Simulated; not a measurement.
# Optical spectrum of Te2Pd (model structure), level by level

Settings are changed, step by step, from a base run on Te2Pd (model structure). The structure is a model built here, which may or may not match a known phase.

Method: DFT, PBE, plane-wave PAW, default files, scalar-relativistic, independent-particle optical response without local fields.

## 1. The starting structure

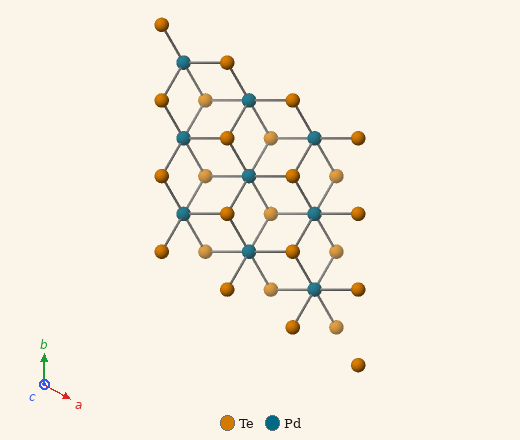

Start, viewed from above; tellurium orange, palladium blue. 3×3×1 cells are drawn. Bonds to atoms that aren't drawn are left out. Some periodic images of atoms are drawn too.

The cell holds 3 atoms: 2 Te and 1 Pd. Cell: a = 3.991 Å, b = 3.991 Å, c = 29.276 Å, α = 90.0°, β = 90.0°, γ = 120.0°. All Ni replaced by Pd in a single layer of NiTe2. Vacuum lies along c. The height across the vacuum is the one that the program set for its solve, not the one typed.

Structure file:

```cif
data_structure
_symmetry_space_group_name_H-M 'P 1'
_symmetry_Int_Tables_number 1
_cell_length_a 3.9913
_cell_length_b 3.9913
_cell_length_c 29.2758
_cell_angle_alpha 90.000
_cell_angle_beta 90.000
_cell_angle_gamma 120.000
_cell_volume 403.90
loop_
_atom_site_label
_atom_site_type_symbol
_atom_site_fract_x
_atom_site_fract_y
_atom_site_fract_z
_atom_site_occupancy
Te1 Te 0.00000 0.00000 0.36526 1
Te2 Te 0.66667 0.33333 0.27174 1
Pd3 Pd 0.33333 0.66667 0.31850 1
```

## 2. Relaxation

Spectra hang on bond lengths, so the cell is first brought to its minimum.

This step: DFT, PBE, plane-wave PAW, default files, scalar-relativistic, relaxation.

File input.yaml:

```yaml
crystal:
  lattice:
    - [3.99130875, 0.0, 0.0]
    - [-1.99565438, 3.45657477, 0.0]
    - [0.0, 0.0, 18.6485]
  atoms:
    - { symbol: Te, position: [0.0, 0.0, 0.57340769] }
    - { symbol: Te, position: [0.66666667, 0.33333333, 0.42659231] }
    - { symbol: Pd, position: [0.33333333, 0.66666667, 0.5] }
  periodic: [true, true, false]
kpoints:
  mp_grid: { grid: [8, 8, 1] }
scf:
  occupations: { method: fermi_dirac, width: 0.05 }
hamiltonian:
  xc: pbe
  pseudopotentials: { kind: paw }
output:
  forces: true
  stress: true
relax:
  f_tol: 0.02
  max_steps: 50
  cell: {}
```

The run is started by

```sh
$ dft run input.yaml --threads 4 --pin off --max-ram 8192MiB --backend cpu --events-out ev --progress --plain --runs-dir out
```

Numbers of over 12 decimals in the logs are rounded to 6 here.

The program printed:

```text
[...]
F+E_penalty+E_count = -20933.49625065 eV   max|allowed force component| = 9.572e-3 eV/Å   (the final SCF, on the basis selected at the relaxed cell)
  cell:  # Å, volume = 410.2410 Å³
    - [4.022537, 2.909337350347879e-9, 0]
    - [-2.011268, 3.483619, 0]
    - [0, 0, 29.27577322786]
  atoms:
    - { symbol: Te, position: [0, 0, 0.365768] }
    - { symbol: Te, position: [0.666667, 0.333333, 0.271226] }
    - { symbol: Pd, position: [0.333333, 0.666667, 0.318497] }
[key lines of the parts left out:]
SCF converged after 7 iterations
Free energy (F): -20933.496251 eV
Fermi energy:    -4.500444 eV
P = ½ c Tr σ = 0.0386 N/m
```

Run time: 14 s. Hardware: 4 threads of Intel Xeon Platinum 8259CL at 2.50GHz (Skylake/Cascade Lake), shared host; peak memory 0.81 GiB; 49 s of CPU time.

With the open boundary the program solves in a cell lengthened to 29.3 Å along the normal; volumes below are of that cell.

Relaxation path:

```tsv
step	energy less that of the first step (eV)	largest force component (eV/Å)	volume (Å³)
1	0.0000	0.2756	403.90
2	0.0313	0.5521	408.60
3	-0.0120	0.0357	408.73
4	-0.0125	0.0095	410.24
5*	-0.0127	0.0096	410.24
```

Relaxation steps marked * repeat the geometry before them on a plane-wave basis chosen anew for their cell, so energy and pressure can jump there. Relaxation step 2 was tried and not accepted.

Forces are held to the 12 operations that the run works with; a distortion that breaks them can't arise in this run.

```tsv
cell as run	before	after	change
a (Å)	3.991	4.023	+0.8 %
b (Å)	3.991	4.023	+0.8 %
```

The atoms that moved most (Å, along periodic axes as changes of fractional coordinates times the final cell, across vacuum about the mean position):

```tsv
atom	dx	dy	dz	length
Te2	0.000	0.000	-0.015	0.015
Te1	0.000	0.000	0.015	0.015
```

The relaxed structure:

```
Te Pd
1.0
     4.02254    0.00000    0.00000
    -2.01127    3.48362    0.00000
     0.00000    0.00000   29.27577
Te Pd
2 1
Cartesian
  0.0000 0.0000 10.7081
  2.0113 1.1612 7.9404
  0.0000 2.3224 9.3243
```

The relaxation ends with a largest force component of 0.0096 eV/Å.

## 3. Spectrum

With the density converged, the vertical transitions are summed over the zone.

This step: DFT, PBE, plane-wave PAW, default files, scalar-relativistic, independent-particle optical response without local fields.

File input.yaml:

```yaml
crystal:
  lattice:
    - [4.0225367928, 2.9e-09, 0.0]
    - [-2.0112683989, 3.4836190488, 0.0]
    - [0.0, 0.0, 17.77]
  atoms:
    - { symbol: Te, position: [0.0, 0.0, 0.5778781321] }
    - { symbol: Te, position: [0.6666666667, 0.3333333333, 0.4221218679] }
    - { symbol: Pd, position: [0.3333333333, 0.6666666667, 0.5] }
kpoints:
  mp_grid: { grid: [8, 8, 1] }
scf:
  occupations: { method: gaussian, width: 0.02 }
hamiltonian:
  xc: pbe
  pseudopotentials: { kind: paw }
output:
  optics:
    e_range: [0, 10]
    de: 0.05
    sigma: 0.1
    nscf_kmesh: { grid: [15, 15, 1] }
    bands: { spectra_wanted_up_to: 10 }
```

The program printed:

```text
[...]
Crystal: 3 atoms, lattice volume = 249.011 Å³
Basis set: ecut = 420 eV, 4895 PW (Γ)
Bands: 30, of which v1, the nominal top of the filled ones, is band 25 counted from 1 (24 counted from 0)
[...]
k-points: 10 of 64
[...]
SCF 1 converged in 10 iterations: F = -20933.495560 eV  dr2 = 3.16e-12
[...]
SCF converged after 10 iterations
Free energy (F): -20933.495560 eV
[...]
Fermi energy:    0.643094 eV
[...]
(head of the table of spectra)
# eps_inf(xx yy zz) = 16.989472 16.989472 4.601379
# eps_inf_bands = all
# eps_inf_summed_bands(xx yy zz) = 16.909816 16.909816 4.519388
# eps_inf_completed(xx yy zz) = 16.989472 16.989472 4.601379
# k_sum = mesh_cells
# eps2_relative_error = 0.0006
# eps_inf_relative_error = 0.0038
# f_sum_n_eff(xx yy zz) = 19.531894 19.531894 19.261664 of n_electrons = 50.000000
# f_sum_n_eff_momentum_only(xx yy zz) = 13.711995 13.711995 13.554154
# n_bands = 55
# n_bands_set_by = photon_energy
# valid_up_to_ev = 14.469387
# evaluated_top_ev = 102.100000
# all_electron_strengths = true
# band_completion = completed
# lanczos_steps = 10
# wanted_up_to_ev = 10.000000
# change_inside_cells = 0.0008 (estimated)
```

It took 28 s on 4 threads; peak memory 1.3 GiB.

Read-outs, printed or worked out from the files:

```
static polarisability along x                         : 22.61 Å
onset (0.5 % absorbance, or the direct gap if higher) : 0.5666 eV
strongest absorbance peak                             : 1.031 eV
peak absorbance                                       : 18.15 %
least direct gap on the mesh                          : 0.5666 eV
bands summed                                          : 55
spectra valid up to                                   : 14.47 eV
program's estimate of the k-sum error in Im epsilon   : 0.06 %
electrons in the f-sum                                : 19.53
```

The absorbance of the free sheet, E ∥ x or y has structure finer than the step of the table below, so its rows give means over 0.5 eV, whole bins alone (the curve runs from 0 to 10 eV). Peaks (eV: height): 1.05: 18.1, 2.25: 11.7, 3.00: 12.4, 5.65: 15.0, 6.15: 12.6, 8.75: 9.79, 9.80: 11.8.

Absorbance of the free sheet, E ∥ x or y against photon energy; means over each step:

```tsv
photon energy (eV)	absorbance of the free sheet, E ∥ x or y (%)
0.5	3.79
1.0	15.4
1.5	12.0
2.0	9.93
2.5	9.90
3.0	9.43
3.5	2.82
4.0	5.19
4.5	2.91
5.0	6.91
5.5	13.4
6.0	11.5
6.5	9.45
7.0	9.09
7.5	6.84
8.0	6.16
8.5	7.88
9.0	8.17
9.5	10.0
```

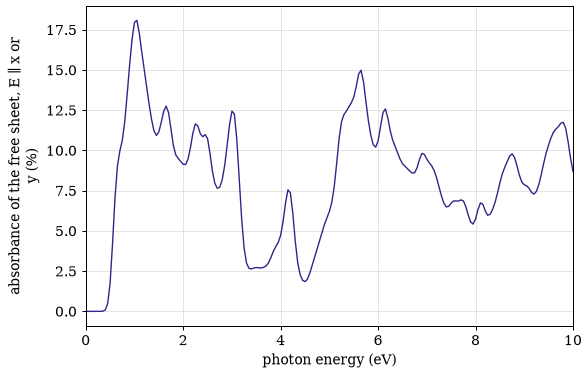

Absorbance of the free sheet, E ∥ x or y, plotted against photon energy.

## 4. Uniaxial strain, x +2.0 %

How does the response follow a deformation of the cell?

input.yaml, the sections that differ from step 3:

```yaml
crystal:
  lattice:
    - [4.1029875286, 2.9e-09, 0.0]
    - [-2.0514937669, 3.4836190488, 0.0]
    - [0.0, 0.0, 17.77]
  atoms:
    - { symbol: Te, position: [0.0, 0.0, 0.5778781321] }
    - { symbol: Te, position: [0.6666666667, 0.3333333333, 0.4221218679] }
    - { symbol: Pd, position: [0.3333333333, 0.6666666667, 0.5] }
output:
  optics:
    e_range: [0, 10]
    de: 0.05
    sigma: 0.1
    nscf_kmesh: { grid: [14, 14, 1] }
    bands: { spectra_wanted_up_to: 10 }
# kpoints, scf, hamiltonian: as in step 3
```

The program printed:

```text
[...]
Crystal: 3 atoms, lattice volume = 253.991 Å³
Basis set: ecut = 420 eV, 4943 PW (Γ)
Bands: 30, of which v1, the nominal top of the filled ones, is band 25 counted from 1 (24 counted from 0)
[...]
k-points: 21 of 64
[...]
SCF 1 converged in 10 iterations: F = -20933.482955 eV  dr2 = 3.24e-12
[...]
SCF converged after 10 iterations
Free energy (F): -20933.482955 eV
[...]
Fermi energy:    0.517595 eV
[...]
(head of the table of spectra)
# eps_inf(xx yy zz) = 18.536440 17.465721 4.603001
# eps_inf_bands = all
# eps_inf_summed_bands(xx yy zz) = 18.458936 17.388363 4.523307
# eps_inf_completed(xx yy zz) = 18.536440 17.465721 4.603001
# k_sum = mesh_cells
# eps2_relative_error = 0.0008
# eps_inf_relative_error = 0.0038
# f_sum_n_eff(xx yy zz) = 19.550135 19.575173 19.294662 of n_electrons = 50.000000
# f_sum_n_eff_momentum_only(xx yy zz) = 13.744382 13.741147 13.574855
# n_bands = 56
# n_bands_set_by = photon_energy
# valid_up_to_ev = 14.789461
# evaluated_top_ev = 102.000000
# all_electron_strengths = true
# band_completion = completed
# lanczos_steps = 10
# wanted_up_to_ev = 10.000000
# change_inside_cells = 0.0009 (estimated)
```

The job ended after 55 s (4 threads; peak memory 1.6 GiB).

Read-outs, printed or worked out from the files:

```
static polarisability along x                         : 24.80 Å
onset (0.5 % absorbance, or the direct gap if higher) : 0.5129 eV
strongest absorbance peak                             : 1.007 eV
peak absorbance                                       : 17.68 %
least direct gap on the mesh                          : 0.5129 eV
bands summed                                          : 56
spectra valid up to                                   : 14.79 eV
program's estimate of the k-sum error in Im epsilon   : 0.08 %
electrons in the f-sum                                : 19.55
```

The atoms keep their fractional positions in the strained cell; they aren't relaxed.

The static polarisability goes from 22.6 to 24.8 Å, the least direct gap goes from 0.567 to 0.513 eV, the onset goes from 0.567 to 0.513 eV and the strongest peak goes from 1.03 to 1.01 eV, at 2.0 times the base run's time.

## 5. Functional PBEsol

The cell stays as it is, so only the potential changes with the functional.

This step: DFT, PBEsol, plane-wave PAW, default files, scalar-relativistic, independent-particle optical response without local fields.

Edit input.yaml of step 4 so:

```diff
@@ -2,4 +2,4 @@
   lattice:
-    - [4.1029875286, 2.9e-09, 0.0]
-    - [-2.0514937669, 3.4836190488, 0.0]
+    - [4.0225367928, 2.9e-09, 0.0]
+    - [-2.0112683989, 3.4836190488, 0.0]
     - [0.0, 0.0, 17.77]
@@ -14,3 +14,3 @@
 hamiltonian:
-  xc: pbe
+  xc: pbesol
   pseudopotentials: { kind: paw }
@@ -21,3 +21,3 @@
     sigma: 0.1
-    nscf_kmesh: { grid: [14, 14, 1] }
+    nscf_kmesh: { grid: [15, 15, 1] }
     bands: { spectra_wanted_up_to: 10 }
```

The program printed:

```text
[...]
Crystal: 3 atoms, lattice volume = 249.011 Å³
Basis set: ecut = 420 eV, 4895 PW (Γ)
Bands: 30, of which v1, the nominal top of the filled ones, is band 25 counted from 1 (24 counted from 0)
[...]
k-points: 10 of 64
[...]
SCF 1 converged in 10 iterations: F = -20710.274800 eV  dr2 = 3.73e-12
[...]
SCF converged after 10 iterations
Free energy (F): -20710.274800 eV
[...]
Fermi energy:    0.556776 eV
[...]
(head of the table of spectra)
# eps_inf(xx yy zz) = 17.492149 17.492149 4.584557
# eps_inf_bands = all
# eps_inf_summed_bands(xx yy zz) = 17.412623 17.412623 4.502795
# eps_inf_completed(xx yy zz) = 17.492149 17.492149 4.584557
# k_sum = mesh_cells
# eps2_relative_error = 0.0007
# eps_inf_relative_error = 0.0038
# f_sum_n_eff(xx yy zz) = 19.602506 19.602506 19.341977 of n_electrons = 50.000000
# f_sum_n_eff_momentum_only(xx yy zz) = 13.754821 13.754821 13.599647
# n_bands = 55
# n_bands_set_by = photon_energy
# valid_up_to_ev = 14.506008
# evaluated_top_ev = 102.100000
# all_electron_strengths = true
# band_completion = completed
# lanczos_steps = 10
# wanted_up_to_ev = 10.000000
# change_inside_cells = 0.0008 (estimated)
```

Run time: 29 s. Hardware: 4 threads; peak memory 1.3 GiB; 1.8 min of CPU time.

This step gave:

| Item | Value |
| --- | --- |
| static polarisability along x | 23.32 Å |
| onset (0.5 % absorbance, or the direct gap if higher) | 0.5495 eV |
| strongest absorbance peak | 1.017 eV |
| peak absorbance | 18.21 % |
| least direct gap on the mesh | 0.5495 eV |
| bands summed | 55 |
| spectra valid up to | 14.51 eV |
| program's estimate of the k-sum error in Im epsilon | 0.07 % |
| electrons in the f-sum | 19.60 |

The absorbance of the free sheet has structure finer than the step of the table below, so its rows give means over 0.5 eV, whole bins alone (the curve runs from 0 to 10 eV). Peaks (eV: height): base run 1.05: 18.1, 2.25: 11.7, 3.00: 12.4, 5.65: 15.0, 6.15: 12.6, 8.75: 9.79, 9.80: 11.8; functional PBEsol 1.00: 18.2, 2.25: 11.6, 3.00: 12.5, 4.15: 7.89, 5.60: 15.3, 8.75: 9.64, 9.80: 11.8.

The runs together. Absorbance of the free sheet against photon energy; means over each step:

```tsv
photon energy (eV)	base run (%)	functional PBEsol (%)
0.5	3.79	4.13
1.0	15.4	15.5
1.5	12.0	11.8
2.0	9.93	9.94
2.5	9.90	9.80
3.0	9.43	9.47
3.5	2.82	2.85
4.0	5.19	5.31
4.5	2.91	2.93
5.0	6.91	7.42
5.5	13.4	13.9
6.0	11.5	11.4
6.5	9.45	9.36
7.0	9.09	8.93
7.5	6.84	6.69
8.0	6.16	6.23
8.5	7.88	7.93
9.0	8.17	8.07
9.5	10.0	10.1
```

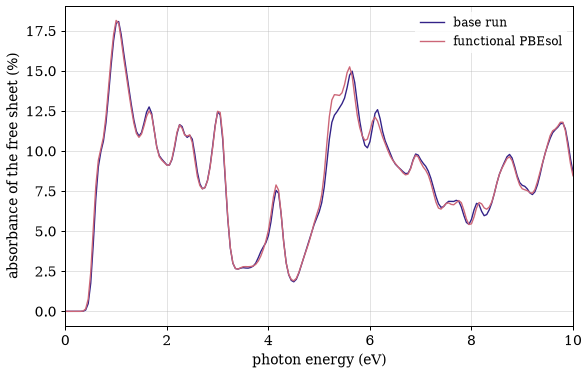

Absorbance of the free sheet against photon energy.

The static polarisability goes from 22.6 to 23.3 Å, the least direct gap goes from 0.567 to 0.550 eV, the onset goes from 0.567 to 0.550 eV and the strongest peak goes from 1.03 to 1.02 eV, at about the same cost.

## 6. Another setting tried

In this try the input is made faulty on purpose, to show what that does.

This step: DFT, PBE, plane-wave PAW, default files, scalar-relativistic, independent-particle optical response without local fields.

Edit input.yaml of step 5 so:

```diff
@@ -13,4 +13,5 @@
   occupations: { method: gaussian, width: 0.02 }
+  max_iter: 60
 hamiltonian:
-  xc: pbesol
+  xc: pbe
   pseudopotentials: { kind: paw }
@@ -20,3 +21,3 @@
     de: 0.05
-    sigma: 0.1
+    sigma: 3.0
     nscf_kmesh: { grid: [15, 15, 1] }
```

The program printed:

```text
[...]
Crystal: 3 atoms, lattice volume = 249.011 Å³
Basis set: ecut = 420 eV, 4895 PW (Γ)
Bands: 30, of which v1, the nominal top of the filled ones, is band 25 counted from 1 (24 counted from 0)
Symmetry: 12 space group operations
[...]
k-points: 10 of 64
[...]
SCF iter   1: F=—  HF=-20933.497625 eV  |F-HF|=—  |Δ(HF+E_count)|=         —  Δρ=2.46e-3  dr2=2.69e-2  ethr=1.77e-3  ⟨swp⟩=9.9  Hψ=1560  notcnv=0
[...]
SCF iter  10: F=-20933.495560 eV  HF=-20933.495560 eV  |F-HF|=3.64e-12  |Δ(HF+E_count)|=  4.00e-11  Δρ=3.26e-8  dr2=3.16e-12  ethr=1.00e-12  ⟨swp⟩=9.6  Hψ=1141  notcnv=0
SCF 1 converged in 10 iterations: F = -20933.495560 eV  dr2 = 3.16e-12
[...]
NSCF: frozen V_eff on 27 k-points
[...]
output.optics: what the bands over the 101 summed would add to eps1, eps2 and the energy-loss function is held between a lower and an upper bound (5 Lanczos steps). eps1, eps2 and their loss function (loss_summed_bands) are given on every row as the summed bands alone make them. Along an axis, on a row where the two bounds hold the loss function to about 1 % of the greater of itself and 0.5 % of |1/eps|, its cell (loss_completed) is given, with the completed eps1 and eps2 that it is formed of (a cell that is left empty reads nan in the table and null in the record). The two bounds hold it so along every axis on all 201 rows up to 10.000 eV. [rest of the remark cut]
SCF converged after 10 iterations
Free energy (F): -20933.495560 eV
[...]
Internal energy: -20933.495560 eV  (E = F + TS)
E sigma→0 (E₀):  -20933.495560 eV
Fermi energy:    0.643094 eV
[...]
--- Band table (eV; the first three rows and the last of 10) ---
  k-point 0: bands = [... 21 lower, -1.4872, -0.2090, 0.4934, 0.4934, 2.1538, 2.1538, 4.3049, 4.5661, ... 1 higher]
  k-point 1: bands = [... 21 lower, -1.6543, -0.2031, 0.0561, 0.2642, 1.3506, 2.0379, 4.5941, 4.8830, ... 1 higher]
  k-point 2: bands = [... 21 lower, -2.0948, -1.1168, -0.3773, -0.0714, 0.8069, 1.9473, 4.7803, 5.2996, ... 1 higher]
  k-point 9: bands = [... 21 lower, -2.7148, -2.1554, -1.4239, -1.3553, 0.9653, 1.2888, 5.4338, 6.6583, ... 1 higher]
```

Run time: 39 s. Hardware: 4 threads; peak memory 1.2 GiB; 2.5 min of CPU time.

The run finished. A setting was moved off its sound value on purpose, so it serves as a test and not as the result.

The fault put into the input: lines several electronvolts wide (output.optics.sigma = 3.0).

The base run's input doesn't have this fault.

The static polarisability goes from 22.6 to 8.17 Å, the least direct gap stays at 0.567 eV and the strongest peak, at 1.03 eV before, now lies at 4.35 eV, at 1.4 times the base run's time. The lines are 3 eV wide here and 0.1 eV there, which moves peaks by itself.

The absorbance of the free sheet has structure finer than the step of the table below, so its rows give means over 0.5 eV, whole bins alone (the curve runs from 0 to 10 eV). Peaks (eV: height): sound run 1.05: 18.1, 2.25: 11.7, 3.00: 12.4, 5.65: 15.0, 6.15: 12.6, 8.75: 9.79, 9.80: 11.8; this run 4.35: 10.4.

The runs together. Table of absorbance of the free sheet by photon energy; means over each step:

```tsv
photon energy (eV)	sound run (%)	this run (%)
0.5	3.79	0.560
1.0	15.4	1.96
1.5	12.0	3.90
2.0	9.93	5.94
2.5	9.90	7.74
3.0	9.43	9.10
3.5	2.82	9.95
4.0	5.19	10.3
4.5	2.91	10.4
5.0	6.91	10.3
5.5	13.4	10.0
6.0	11.5	9.80
6.5	9.45	9.59
7.0	9.09	9.40
7.5	6.84	9.23
8.0	6.16	9.06
8.5	7.88	8.88
9.0	8.17	8.68
9.5	10.0	8.45
```

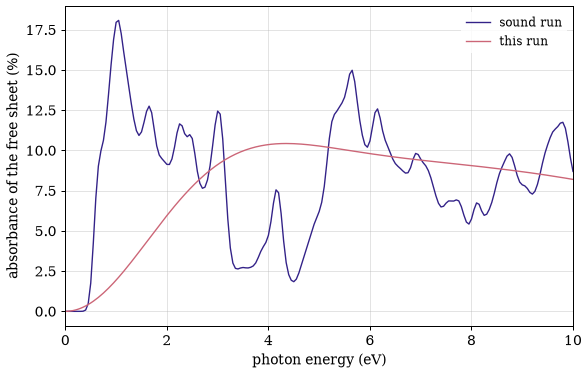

Absorbance of the free sheet, plotted against photon energy.

(Continued in part 2 of 2.)

[Logs are printed without paths, hosts, clocks, repeated set-up lines and the standing remarks that a program may print on its own settings, such as how far it seeks lower states.]

[Hosts, paths, dates, database ids (printed as entryN), source tags and the programs' standing remarks are cut or masked in the printed files.]
